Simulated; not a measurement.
# Neighbours in PtAs₂, shell by shell

PtAs₂ in the cubic space group Pa3̄, a = 6.058 Å. This is the relaxed structure, by PBE.

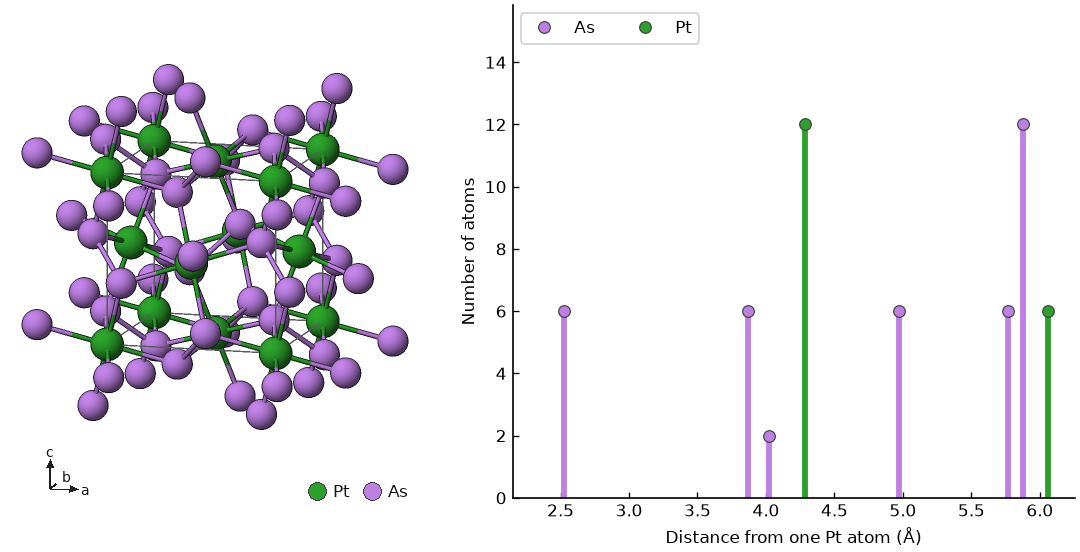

Counting outward from one Pt, the atoms come in shells: 6 As at 2.53 Å, 6 As at 3.87 Å, 2 As at 4.02 Å and 12 Pt at 4.28 Å. These are the distances at which a pair distribution function of the crystal peaks. The nearest other Pt atoms lie 4.28 Å away, 1.69 times as far as the first shell.

| distance (Å) | element | atoms |
| --- | --- | --- |
| 2.529 | As | 6 |
| 3.866 | As | 6 |
| 4.024 | As | 2 |
| 4.284 | Pt | 12 |
| 4.975 | As | 6 |
| 5.771 | As | 6 |
| 5.877 | As | 12 |
| 6.058 | Pt | 6 |

Measured cost: 36 s on 4 threads of Arm Neoverse V2, shared host (cell relaxation, PBE, As2Pt, 12 atoms, k-mesh 7×7×7, cutoff 420 eV).
